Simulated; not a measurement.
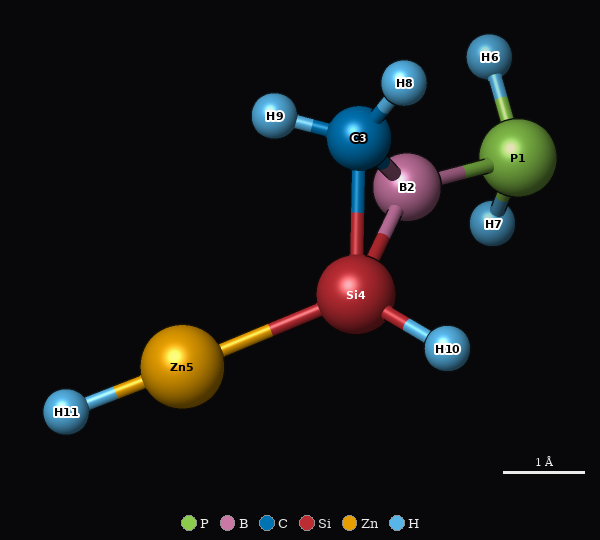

**Figure 1.** The structure as given in the input (ball-and-stick view, seen at a tilt; atoms are numbered from 1 in the order of the input). Sticks mark near contacts.

Run report: CH$_{6}$BPSiZn, single-point calculation

CH$_{6}$BPSiZn, computed with RKS RPBE-d3bjatm/aug-cc-pVTZ.

The geometry comes from this level: PBE0-D4/def2-TZVP. Figures and captions count atoms from 1; the log counts them from 0 in places.

**Input**
```yaml
crystal:
  periodic: [false, false, false]
  atoms:
    - {symbol: P, position_ang: [-1.201592, 1.876959, 1.428272]}
    - {symbol: B, position_ang: [-0.398242, 0.467811, 0.540508]}
    - {symbol: C, position_ang: [0.458855, -0.748287, 0.892613]}
    - {symbol: Si, position_ang: [0.959497, 0.053670, -0.807601]}
    - {symbol: Zn, position_ang: [0.727413, -1.394253, -2.636618]}
    - {symbol: H, position_ang: [-2.134017, 1.244378, 2.285312]}
    - {symbol: H, position_ang: [-2.103865, 2.370896, 0.462144]}
    - {symbol: H, position_ang: [1.022812, -0.812866, 1.820628]}
    - {symbol: H, position_ang: [0.054711, -1.721096, 0.608268]}
    - {symbol: H, position_ang: [2.085863, 1.029142, -0.763265]}
    - {symbol: H, position_ang: [0.528565, -2.366365, -3.830252]}
basis:
  gaussian: {orbitals: aug-cc-pVTZ}
hamiltonian: {xc: {name: RPBE}, dispersion: d3bjatm}
output: {forces: true}
```

Machine: 4 threads of Arm Neoverse V1, 23 GiB of memory available, shared host.

Launch command:
```bash
dft run in.yaml --threads 4 --pin off --events-out ev --progress --plain --max-ram 10444MiB
```

**What the program printed**
```
Functional definition: RPBE
  name "RPBE"
  cite "Hammer, Hansen & Nørskov, Phys. Rev. B 59, 7413 (1999) doi:10.1103/PhysRevB.59.7413"
  cite "Perdew, Burke & Ernzerhof, Phys. Rev. Lett. 77, 3865 (1996) doi:10.1103/PhysRevLett.77.3865"
  parameter kappa = 0.804
  parameter beta = 0.06672455060314922
  exchange = rpbe_x(kappa = kappa, mu = beta*pi^2/3)
  correlation = pbe_c(beta = beta)
2095 factors; their error is unknown
mean field evaluation 1: about -67371.7588 eV, gradient 1.0e2 eV
mean field evaluation 2: about -67142.7287 eV, gradient 2.7e2 eV
mean field evaluation 4: about -67372.9800 eV, gradient 7.2e1 eV
mean field evaluation 8: about -67395.3813 eV, gradient 8.6e-1 eV
mean field evaluation 16: about -67395.3391 eV, gradient 6.0e-3 eV
mean field -67395.33909732 eV, -2476.7330296249 hartree, gradient 2.7e-5 eV, S^2 0.000000; 0 other end points of the search recorded, 0 dependent functions left out
the calculation of the forces begins
reference -67395.33918325 eV, -2476.7330327827 hartree; 38, 38 occupied and 385, 385 virtual orbitals, 2095 factors
Total energy: -67397.08772977 eV, -2476.7972906822 hartree
Atom 0 at    -1.201592     1.876959     1.428272 Å, force     0.342190     0.106945     0.049301 eV/Å
Atom 1 at    -0.398242     0.467811     0.540508 Å, force    -0.197396     0.074263    -0.016902 eV/Å
Atom 2 at     0.458855    -0.748287     0.892613 Å, force    -0.035233    -0.121271     0.190332 eV/Å
Atom 3 at     0.959497     0.053670    -0.807601 Å, force    -0.013152    -0.078233    -0.417951 eV/Å
Atom 4 at     0.727413    -1.394253    -2.636618 Å, force     0.028674     0.106087     0.166228 eV/Å
Atom 5 at    -2.134017     1.244378     2.285312 Å, force    -0.184331    -0.115633     0.164484 eV/Å
Atom 6 at    -2.103865     2.370896     0.462144 Å, force    -0.173151     0.100425    -0.172751 eV/Å
Atom 7 at     1.022812    -0.812866     1.820628 Å, force     0.124119    -0.003013     0.165554 eV/Å
Atom 8 at     0.054711    -1.721096     0.608268 Å, force    -0.047951    -0.165991    -0.069901 eV/Å
Atom 9 at     2.085863     1.029142    -0.763265 Å, force     0.172308     0.147729     0.006049 eV/Å
Atom 10 at     0.528565    -2.366365    -3.830252 Å, force    -0.016078    -0.051307    -0.064442 eV/Å
Dipole moment:    -0.069550    -0.153153    -0.002010 e Å
```

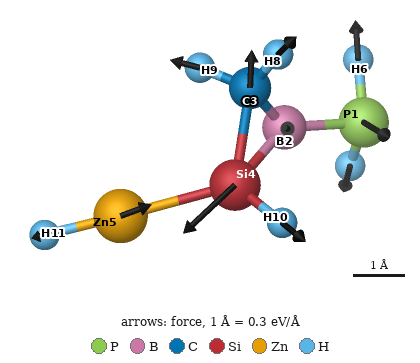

**Figure 2.** Forces on the atoms as black arrows (ball-and-stick view, seen at a tilt; atoms are numbered from 1 in the order of the input). The largest act on Si4 (0.43 eV/Å); P1 (0.36 eV/Å); H6 (0.27 eV/Å); H7 (0.26 eV/Å), among others. The geometry is not a stationary point of this energy.

**Results in brief**

```tsv
quantity	value
outcome	converged
total energy	−67397.0877 eV
mean-field energy	−67395.3392 eV
dispersion energy	−1.7485 eV
SCF solution under orbital rotations	stable
largest force (length of the vector)	0.425 eV/Å
dipole moment	0.81 D
wall time	11 s (CPU time 39 s)
peak memory	1 GiB
```
